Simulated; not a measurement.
# KF (Fm-3m): H_F, q = −1

Aim: the structure, spin and electronic states of H_F in KF (Fm-3m) with charge −1. The model is a cell of 54 host atoms with 1 F taken out and 1 H put in.

Main program and level: unnamed code; plane-wave PAW DFT, PBEsol and HSE06; relaxation and single points of a defect supercell at fixed charge in a uniform background.

### 1. Starting point

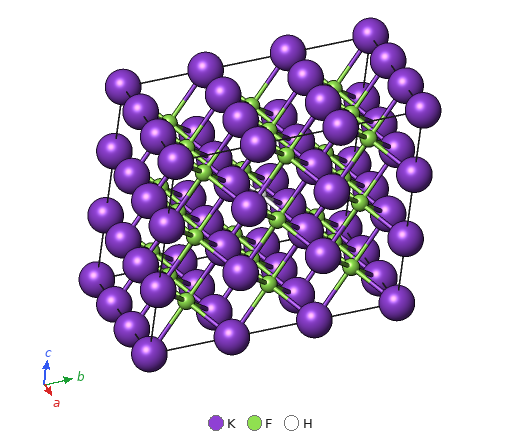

The cell as given, slightly off an axis (potassium purple, fluorine green, hydrogen white). Bonds to atoms that aren't drawn are left out. Some periodic images of atoms are drawn too.

The cell holds 54 atoms: 27 K, 26 F and 1 H. Cell: a = 11.262 Å, b = 11.262 Å, c = 11.262 Å, α = 60.0°, β = 60.0°, γ = 60.0°. It derives from KF (space group Fm-3m). Nearest the centre at fractional (0.500, 0.500, 0.500): H28 at 0.00 Å, K29 at 2.65 Å, K35 at 2.65 Å, K51 at 2.65 Å, K47 at 2.65 Å, K45 at 2.65 Å, K33 at 2.65 Å, F12 at 3.75 Å. The cell carries charge −1.

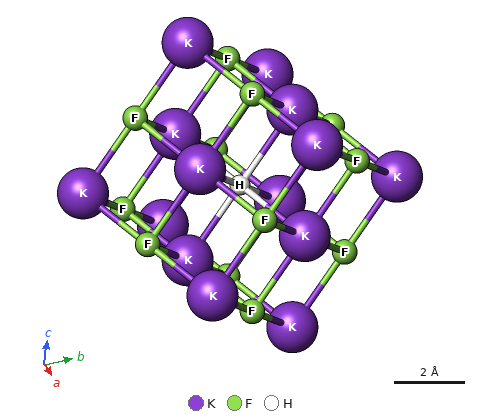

The atoms within 5 Å of the centre.

Coordinates:

```xyz
54
Lattice="0.0000 7.9632 7.9632 7.9632 0.0000 7.9632 7.9632 7.9632 0.0000" Properties=species:S:1:pos:R:3 pbc="T T T"
K     0.0000    0.0000    0.0000
F     2.6544    2.6544    2.6544
K     2.6544    2.6544    0.0000
F     5.3088    5.3088    2.6544
K     5.3088    5.3088    0.0000
F     7.9632    7.9632    2.6544
K     2.6544    0.0000    2.6544
F     5.3088    2.6544    5.3088
K     5.3088    2.6544    2.6544
F     7.9632    5.3088    5.3088
K     7.9632    5.3088    2.6544
F    10.6177    7.9632    5.3088
K     5.3088    0.0000    5.3088
F     7.9632    2.6544    7.9632
K     7.9632    2.6544    5.3088
F    10.6177    5.3088    7.9632
K    10.6177    5.3088    5.3088
F    13.2721    7.9632    7.9632
K     0.0000    2.6544    2.6544
F     2.6544    5.3088    5.3088
K     2.6544    5.3088    2.6544
F     5.3088    7.9632    5.3088
K     5.3088    7.9632    2.6544
F     7.9632   10.6177    5.3088
K     2.6544    2.6544    5.3088
F     5.3088    5.3088    7.9632
K     5.3088    5.3088    5.3088
H     7.9632    7.9632    7.9632
K     7.9632    7.9632    5.3088
F    10.6177   10.6177    7.9632
K     5.3088    2.6544    7.9632
F     7.9632    5.3088   10.6177
K     7.9632    5.3088    7.9632
F    10.6177    7.9632   10.6177
K    10.6177    7.9632    7.9632
F    13.2721   10.6177   10.6177
K     0.0000    5.3088    5.3088
F     2.6544    7.9632    7.9632
K     2.6544    7.9632    5.3088
F     5.3088   10.6177    7.9632
K     5.3088   10.6177    5.3088
F     7.9632   13.2721    7.9632
K     2.6544    5.3088    7.9632
F     5.3088    7.9632   10.6177
K     5.3088    7.9632    7.9632
F     7.9632   10.6177   10.6177
K     7.9632   10.6177    7.9632
F    10.6177   13.2721   10.6177
K     5.3088    5.3088   10.6177
F     7.9632    7.9632   13.2721
K     7.9632    7.9632   10.6177
F    10.6177   10.6177   13.2721
K    10.6177   10.6177   10.6177
F    13.2721   13.2721   13.2721
```

Known beforehand: the electronic dielectric constant, 2.02, and the static one, 6.21, from a response run on this crystal (DFPT, PBEsol) at that run's own cell.

The cell's shortest repeat is 11.3 Å.

The total moment is held at 1 μB.

### 2. Relaxation, PBEsol

Random displacements of about 0.05 Å break the site symmetry at the start, so that the relaxation can reach a distorted minimum if there is one. Forces are taken at one point at (¼, ¼, ¼). The cell holds 1 electron more than the neutral one, with a uniform background that keeps it neutral on the whole. The electron count is odd, so at least one spin is unpaired; this run locks the moment at 1 μB.

The input, qm1_M1.relax/input.yaml:

```yaml
crystal:
  lattice:
    - [0.0, 2.6544134, 2.6544134]
    - [2.6544134, 0.0, 2.6544134]
    - [2.6544134, 2.6544134, 0.0]
  atoms:
    - { symbol: K, position: [0.0, 0.0, 0.0] }
    - { symbol: F, position: [0.5, 0.5, 0.5] }
  supercell: [3, 3, 3]
  defects: [{ substitution: { at: 27, symbol: H } }]
total_charge: -1
basis:
  ecutwfc: 420
  xc_grid: 2
hamiltonian:
  xc: pbesol
  pseudopotentials: { kind: paw, paw: { folder: soft_1 }, xc_functional: pbe }
kpoints:
  mp_grid: { grid: [1, 1, 1], shift: [0.25, 0.25, 0.25] }
magnetization:
  spin_polarized: true
  initial_magnetization: 1
  spin_locking: { lock_magnetization: hard }
scf:
  occupations: { method: fixed }
  max_iter: 80
output:
  forces: true
  charged_corrections:
    epsilon: 2.02
    static_epsilon: 6.21
    defect_position: [0.5, 0.5, 0.5]
relax:
  f_tol: 0.02
  max_steps: 60
  random_displacement: { amplitude: 0.05, seed: 1190 }
checkpoint:
  write: "../qm1_M1.relax.run"
  compress: false
  write_wavefunctions: true
  write_every: 100000
```

The run is started by

```console
dft run input.yaml --threads 4 --pin off --max-ram 14131MiB --backend cpu --events-out ev --progress --plain --runs-dir out
```

Numbers of over 12 decimals in the logs are rounded to 6 here.

What it wrote:

```text
[... repeated set-up lines and file paths are left out, and long positions are rounded to six places ...]
Engine: dft, aarch64-unknown-linux-gnu
Pseudopotentials: kind: paw
Pseudopotential: K, paw, valence charge 9, recommended cutoff 420 eV (normal), soft_1/K.paw
Pseudopotential: F, paw, valence charge 7, recommended cutoff 420 eV (normal), soft_1/F.paw
Pseudopotential: H, paw, valence charge 1, recommended cutoff 420 eV (normal), soft_1/H.paw
Functional definition: PBEsol
  exchange = pbesol_x
  correlation = pbesol_c
Crystal: 54 atoms, lattice volume = 1009.949 Å³
Basis set: ecut = 420 eV, 19795 PW (Γ), exchange–correlation on 160×160×160 points (8 copies of the dense FFT grid, shifted against one another)
Bands: 268, of which v1, the nominal top of the filled ones, is band 214 counted from 1 (213 counted from 0)
Symmetry: 1 space group operations
k-points: 1
Non-local potential: K, projectors of the file, l = 0: 3, l = 1: 2, l = 2: 2
Non-local potential: F, projectors of the file, l = 0: 2, l = 1: 2, l = 2: 1
Non-local potential: H, projectors of the file, l = 0: 2, l = 1: 1
PAW form: soft (Blöchl's): semilocal exchange-correlation on the pseudo side does not see the compensation charge
PAW frozen core: K, regenerated for the run's functional, and the local potential with it (the file was generated under x = pbe(κ = 0.804, μ = 0.219515), c = pbe(β = 0.066725))
PAW frozen core: F, regenerated for the run's functional, and the local potential with it (the file was generated under x = pbe(κ = 0.804, μ = 0.219515), c = pbe(β = 0.066725))
PAW one-centre angular grid: K, 110 points (default); XC on 64 Gauss nodes
PAW one-centre angular grid: F, 110 points (default); XC on 64 Gauss nodes
PAW one-centre angular grid: H, 110 points (default); XC on 64 Gauss nodes
Initial density: superposition of atomic densities (chi_scale 0.1, normalization cell, long waves kept (reshape's long-wave potential 0.44 eV rms))
Starting moments: Σ|m| = 1 μB on 54 of 54 sites
Initial wavefunctions: pseudopotential atomic-orbital guess
Functional: x = pbesol(κ = 0.804, μ = 0.123457), c = pbesol(β = 0.046)
SCF iter   1: F=—  HF=-61925.183126 eV  |F-HF|=—  |Δ(HF+E_count)|=         —  Δρ=1.16e-1 (↑1.16e-1 ↓1.15e-1)  dr2=4.87e2  dr2_m=4.02e-2  M=1.000 μB ∫|m|=1.027 μB  β_m=0.30  ethr=3.10e-3  ⟨swp⟩=5.0  Hψ=1562  notcnv=0  defer=102
preconditioner: auto → Resta (q_TF=auto, 2.364 Å⁻¹)  ε∞=3.3  [insulator: Δε(μ)=0.191 eV  Ē_g=14.945 eV  n_scr=228 (ndim 8)  ℏωp=22.6 eV  f_vac=0.000  ε∞_Penn≈3.3]
spin=Collinear: Resta preconditioning applied to the charge; magnetization (m = ρ↑ − ρ↓) channel mixes plain (no charge-response kernel on spin).
SCF iter   2: F=—  HF=-61827.121071 eV  |F-HF|=—  |Δ(HF+E_count)|=    9.81e1  Δρ=1.92e-2 (↑1.86e-2 ↓1.92e-2)  dr2=2.18e1  dr2_m=7.10e-3  M=1.000 μB ∫|m|=1.005 μB  β_m=0.32  ethr=3.10e-3  ⟨swp⟩=4.0  Hψ=1456  notcnv=0  defer=102
SCF iter   3: F=—  HF=-61822.771008 eV  |F-HF|=—  |Δ(HF+E_count)|=    4.35e0  Δρ=1.27e-2 (↑1.20e-2 ↓1.27e-2)  dr2=8.54e0  dr2_m=4.74e-3  M=1.000 μB ∫|m|=1.009 μB  β_m=0.61  ethr=3.10e-3  ⟨swp⟩=3.0  Hψ=1007  notcnv=0  defer=101
SCF iter   4: F=—  HF=-61820.766615 eV  |F-HF|=—  |Δ(HF+E_count)|=    2.00e0  Δρ=4.08e-3 (↑3.93e-3 ↓4.08e-3)  dr2=4.48e-1  dr2_m=3.20e-4  M=1.000 μB ∫|m|=1.028 μB  β_m=0.71  ethr=2.00e-3  ⟨swp⟩=3.5  Hψ=1012  notcnv=0  defer=104
SCF iter   5: F=—  HF=-61820.880020 eV  |F-HF|=—  |Δ(HF+E_count)|=   1.13e-1  Δρ=2.57e-3 (↑2.54e-3 ↓2.57e-3)  dr2=1.70e-1  dr2_m=5.58e-5  M=1.000 μB ∫|m|=1.036 μB  β_m=0.63  ethr=1.05e-4  ⟨swp⟩=4.5  Hψ=956  notcnv=0  defer=105
SCF iter   6: F=—  HF=-61820.877687 eV  |F-HF|=—  |Δ(HF+E_count)|=   2.33e-3  Δρ=4.30e-4 (↑4.30e-4 ↓4.22e-4)  dr2=7.87e-3  dr2_m=1.09e-5  M=1.000 μB ∫|m|=1.040 μB  β_m=0.82  ethr=3.98e-5  ⟨swp⟩=2.0  Hψ=949  notcnv=0  defer=105
SCF iter   7: F=—  HF=-61820.892508 eV  |F-HF|=—  |Δ(HF+E_count)|=   1.48e-2  Δρ=1.13e-4 (↑1.13e-4 ↓1.11e-4)  dr2=7.05e-4  dr2_m=1.72e-6  M=1.000 μB ∫|m|=1.042 μB  β_m=0.91  ethr=1.84e-6  ⟨swp⟩=3.5  Hψ=763  notcnv=0  defer=105
SCF iter   8: F=—  HF=-61820.893141 eV  |F-HF|=—  |Δ(HF+E_count)|=   6.34e-4  Δρ=6.37e-5 (↑6.37e-5 ↓6.25e-5)  dr2=1.14e-4  dr2_m=8.58e-8  M=1.000 μB ∫|m|=1.041 μB  β_m=0.85  ethr=1.65e-7  ⟨swp⟩=2.5  Hψ=813  notcnv=0  defer=105
SCF iter   9: F=—  HF=-61820.893152 eV  |F-HF|=—  |Δ(HF+E_count)|=   1.12e-5  Δρ=3.70e-5 (↑3.70e-5 ↓3.63e-5)  dr2=3.57e-5  dr2_m=2.92e-8  M=1.000 μB ∫|m|=1.041 μB  β_m=0.74  ethr=2.67e-8  ⟨swp⟩=2.0  Hψ=808  notcnv=0  defer=105
SCF iter  10: F=-61820.893152 eV  HF=-61820.893152 eV  |F-HF|=2.29e-7  |Δ(HF+E_count)|=   3.04e-7  Δρ=5.14e-6 (↑5.14e-6 ↓4.65e-6)  dr2=9.62e-7  dr2_m=7.83e-9  M=1.000 μB ∫|m|=1.041 μB  ethr=2.34e-9  ⟨swp⟩=2.0  Hψ=1354  notcnv=0
SCF 1 converged in 10 iterations: F = -61820.893152 eV  dr2 = 9.62e-7
  greatest PAW one-centre occupation: 0.987 electrons in one spin orbital (limit 2), on the K atom at site 38 (counted from 0), in its partial waves of l = 0
relax step   1: F+E_penalty+E_count = -61820.89315224 eV  Δ(F+E_penalty+E_count) = +0.000e0 eV  max|allowed force component| = 2.654e-1 eV/Å  Δτ_max = 0.0000 Å  (10 SCF iters, dr2 threshold 1.00e-5 eV, accepted)
[... the SCF cycles and remarks between the steps are left out from here to the last step ...]
relax step   2: F+E_penalty+E_count = -61820.95317723 eV  Δ(F+E_penalty+E_count) = -6.002e-2 eV  max|allowed force component| = 3.627e-1 eV/Å  Δτ_max = 0.1939 Å  (8 SCF iters, dr2 threshold 4.40e-6 eV, accepted)
relax step   3: F+E_penalty+E_count = -61821.11406382 eV  Δ(F+E_penalty+E_count) = -1.609e-1 eV  max|allowed force component| = 2.301e-2 eV/Å  Δτ_max = 0.0999 Å  (7 SCF iters, dr2 threshold 8.22e-6 eV, accepted)
SCF iter   1: F=—  HF=-61821.114842 eV  |F-HF|=—  |Δ(HF+E_count)|=         —  Δρ=3.44e-4 (↑3.44e-4 ↓3.32e-4)  dr2=3.78e-3  dr2_m=1.30e-6  M=1.000 μB ∫|m|=1.041 μB  β_m=0.30  ethr=1.18e-5  ⟨swp⟩=5.0  Hψ=962  notcnv=0  defer=104
SCF iter   2: F=—  HF=-61821.113977 eV  |F-HF|=—  |Δ(HF+E_count)|=   8.65e-4  Δρ=2.23e-4 (↑2.23e-4 ↓2.14e-4)  dr2=1.59e-3  dr2_m=5.97e-7  M=1.000 μB ∫|m|=1.041 μB  β_m=0.56  ethr=8.85e-7  ⟨swp⟩=1.0  Hψ=572  notcnv=0  defer=104
SCF iter   3: F=—  HF=-61821.113378 eV  |F-HF|=—  |Δ(HF+E_count)|=   5.99e-4  Δρ=3.24e-5 (↑3.24e-5 ↓3.23e-5)  dr2=1.87e-5  dr2_m=1.40e-8  M=1.000 μB ∫|m|=1.041 μB  β_m=0.67  ethr=3.71e-7  ⟨swp⟩=2.0  Hψ=806  notcnv=0  defer=104
SCF iter   4: F=—  HF=-61821.114818 eV  |F-HF|=—  |Δ(HF+E_count)|=   1.44e-3  Δρ=1.27e-5 (↑1.27e-5 ↓1.26e-5)  dr2=4.56e-6  dr2_m=1.17e-9  M=1.000 μB ∫|m|=1.041 μB  β_m=0.64  ethr=4.37e-9  ⟨swp⟩=2.0  Hψ=810  notcnv=0  defer=101
SCF iter   5: F=—  HF=-61821.114818 eV  |F-HF|=—  |Δ(HF+E_count)|=   6.86e-7  Δρ=3.60e-6 (↑3.59e-6 ↓3.60e-6)  dr2=6.93e-7  dr2_m=2.00e-10  M=1.000 μB ∫|m|=1.041 μB  β_m=0.70  ethr=1.07e-9  ⟨swp⟩=2.0  Hψ=808  notcnv=0  defer=101
SCF iter   6: F=-61821.114818 eV  HF=-61821.114818 eV  |F-HF|=4.06e-8  |Δ(HF+E_count)|=   4.49e-8  Δρ=1.37e-6 (↑1.35e-6 ↓1.37e-6)  dr2=5.63e-8  dr2_m=3.88e-11  M=1.000 μB ∫|m|=1.041 μB  ethr=2.34e-11  ⟨swp⟩=2.0  Hψ=1633  notcnv=0
SCF 4 converged in 6 iterations: F = -61821.114818 eV  dr2 = 5.63e-8
relax step   4: F+E_penalty+E_count = -61821.11481788 eV  Δ(F+E_penalty+E_count) = -7.541e-4 eV  max|allowed force component| = 2.691e-3 eV/Å  Δτ_max = 0.0080 Å  (6 SCF iters, accepted)
NSCF: frozen V_eff on 1 k-points
the search or the solves at the SCF's close seem to have found levels that the self-consistency loop had missed (the run counts 4). By its estimate they hold under 1e-12 electrons; where the run keeps them, the occupations were computed again with them
SCF converged after 6 iterations
Stability checked in part: among states of this total moment the steps that led to this state did not find it unstable. No probe was made; neither looks for a lower state of another moment (fixed_total_moment; see scf.lower_state_search)
Magnetization: 1.0000 μB (214.0000 up, 213.0000 down)
Absolute magnetization: 1.0457 μB (∫|ρ↑−ρ↓|, with the PAW one-centre terms)
Spin contamination: 0.0003 ħ² per cell (⟨S²⟩ above its minimum at these occupations)
Per-site moments (μB) at R_I (Å): [(0.00434167, 1.093545), (0.00273548, 1.094479), (0.00416321, 1.094007), [... 51 left out ...]
Free energy (F): -61821.114818 eV
Harris-Foulkes:  -61821.114818 eV  (|F-HF|=4.06e-8)
Internal energy: -61821.114818 eV  (E = F + TS)
E sigma→0 (E₀):  -61821.114818 eV
Fermi energy:    7.731284 (↑ 7.731284, ↓ 3.756250) eV
--- Per-component energies (eV) ---
  E_band       = -3321.736086
  E_kinetic    = 12059.895539
  E_local      = -29611.171234  (includes V_loc(G=0)·N_el)
  E_nonlocal   = 2640.163069
  E_hartree    = 10658.101166
  E_xc         = -5629.812890
  E_vxc        = -7039.042919  (∫ρ·V_xc dr)
  E_paw        = -25719.980920  (= ΣΔE_a)
  E_vpaw       = -2687.801573  (= ΣTr[D̂ρ^β])
  E_aug_tail   = 0.017102  (compensation charges beyond the density's cutoff)
  E_ewald      = -26222.343062
  E_core_change = 4.016412  (= ΣΔE_core)
  E_smearing   = -0.000000  (= −TS)
  E_closure    = 0.000000  (closes the sum)
  E_deformation_potential = -12.996011  (in the stress; not in F)
  Σ components = -61821.114818   (vs F -61821.114818, Δ=0.00e0)
--- Forces (eV/Å), atoms counted from 1 ---
  atom   1  K     -0.00037687    -0.00020381    -0.00119631
  atom   2  F      0.00115613     0.00010516    -0.00003062
  [... 9 atoms left out ...]
  atom  12  F      0.00063398    -0.00029634    -0.00024376
  [... 15 atoms left out ...]
  atom  28  H      0.00055503     0.00059298    -0.00065762
  atom  29  K      0.00037700    -0.00027817     0.00035652
  atom  30  F      0.00060890     0.00015546     0.00082474
  [... 1 atom left out ...]
  atom  32  F      0.00013534    -0.00042387     0.00096166
  atom  33  K     -0.00011853     0.00269177     0.00003647
  [... 1 atom left out ...]
  atom  35  K     -0.00130642     0.00102397     0.00018121
  [... 9 atoms left out ...]
  atom  45  K      0.00189485    -0.00011256    -0.00135024
  [... 1 atom left out ...]
  atom  47  K     -0.00045502    -0.00119943     0.00037149
  [... 3 atoms left out ...]
  atom  51  K      0.00053841     0.00084695    -0.00248854
  [... 3 atoms left out ...]
  max |Σ_I F_I| component: 1.06e-4 eV/Å
--- Charged-cell corrections in eV (Makov–Payne, q = -1.000 e, ε = 6.210) ---
  F (periodic)     = -61821.114818  (uncorrected; the corrections below are reported, never added to it)
  E_corr1          = +0.333762  (monopole, q²α_M/2εL)
  F Makov-Payne    = -61820.781056  (F + E_corr1; no measured alignment; for a localised charge, not one spread in a band: unchecked)
  no potential alignment in this run, which stands beside a crystal: run the host's input off dft write-host-input, and read the two finished runs by dft place-levels (neither reads a slab, a wire or a sheet, whose cell leaves a vacuum)
--- Band table (eV) ---
  k-point 0 ↑: bands = ["-24.4886", "-24.4429", "-24.4235", "-24.4233", [... 260 left out ...] "11.7871", "11.8752", "11.9008", "12.1372"]
  k-point 0 ↓: bands = ["-24.4827", "-24.4373", "-24.4180", "-24.4179", [... 260 left out ...] "11.8779", "11.9393", "11.9600", "12.1792"]
--- Relaxed structure (4 steps of the walk, 4 accepted, 0 SCFs on fresh bases) ---
  F+E_penalty+E_count = -61821.11481788 eV   max|allowed force component| = 2.691e-3 eV/Å
  atoms:
    - { symbol: K, position: [-0.000554, 0.000605, -0.000382] }
    - { symbol: F, position: [0.166045, 0.167126, 0.166278] }
    [... 9 atoms left out ...]
    - { symbol: F, position: [0.166376, 0.500504, 0.832753] }
    [... 15 atoms left out ...]
    - { symbol: H, position: [0.499451, 0.500603, 0.499552] }
    - { symbol: K, position: [0.330418, 0.331452, 0.668692] }
    - { symbol: F, position: [0.499248, 0.500328, 0.832821] }
    [... 1 atom left out ...]
    - { symbol: F, position: [0.499361, 0.833609, 0.166612] }
    - { symbol: K, position: [0.330269, 0.669638, 0.330550] }
    [... 1 atom left out ...]
    - { symbol: K, position: [0.330328, 0.669635, 0.668729] }
    [... 9 atoms left out ...]
    - { symbol: K, position: [0.668534, 0.331465, 0.330540] }
    [... 1 atom left out ...]
    - { symbol: K, position: [0.668460, 0.331501, 0.668749] }
    [... 3 atoms left out ...]
    - { symbol: K, position: [0.668506, 0.669707, 0.330523] }
    [... 3 atoms left out ...]
```

The job ended after 1.7 min (4 threads of Arm Neoverse V1, shared host; peak memory 3 GiB).

The steps of the relaxation:

```csv
step,energy less that of the first step (eV),largest force component (eV/Å)
1,0.0000,0.2654
2,-0.0600,0.3627
3,-0.2209,0.0230
4,-0.2217,0.0027
```

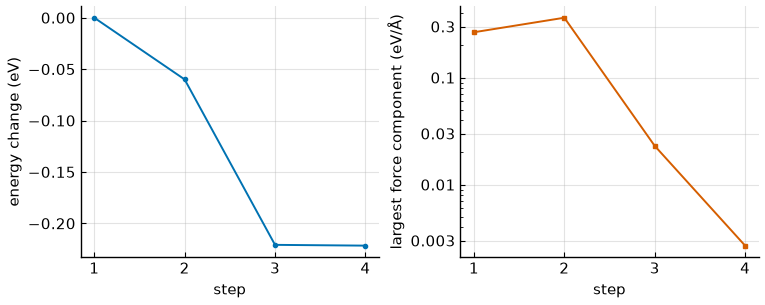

Energy and largest force along the relaxation.

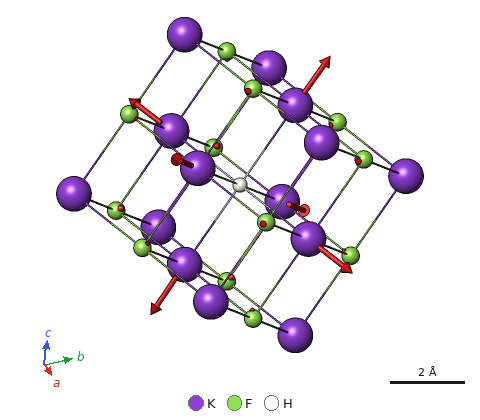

Displacements in the relaxation from the typed sites near the centre, exaggerated, the mean shift taken out; the longest in the cell stands for 0.04 Å.

The atoms that moved most (Å, from the sites as typed, ahead of the random displacement, the mean shift of all atoms taken out):

```csv
atom,dx,dy,dz,length
K51,0.000,-0.001,0.039,0.039
K33,0.000,-0.039,0.000,0.039
K45,-0.039,0.000,0.000,0.039
K35,0.038,0.000,0.000,0.038
K47,0.000,0.038,0.000,0.038
K29,0.000,0.000,-0.038,0.038
F26,0.004,0.003,0.002,0.005
F22,0.003,0.003,0.003,0.005
```

The largest force component ends at 0.0027 eV/Å, within the tolerance of 0.02 eV/Å. The energy fell by 0.22 eV, counted from the randomly displaced start.

Neighbours of H28 at the end:

```csv
atom,distance (Å)
K45,2.693
K51,2.693
K29,2.693
K33,2.693
K47,2.693
K35,2.693
F26,3.748
F34,3.749
F46,3.749
F10,3.750
F44,3.750
F32,3.750
F22,3.750
F30,3.750
F16,3.751
F40,3.751
```

(Continued in part 2 of 2.)

[Logs are printed without paths, hosts, clocks, repeated set-up lines and the standing remarks that a program may print on its own settings, such as how far it seeks lower states.]

[Hosts, paths, dates, database ids (printed as entryN), source tags and the programs' standing remarks are cut or masked in the printed files.]

[A defect's name tells the site on which it was built; relaxed atoms can leave that site.]

[For some hosts the program warned that the k-mesh of the response run may be too coarse for force constants and the static dielectric constant; such warnings are not shown here.]
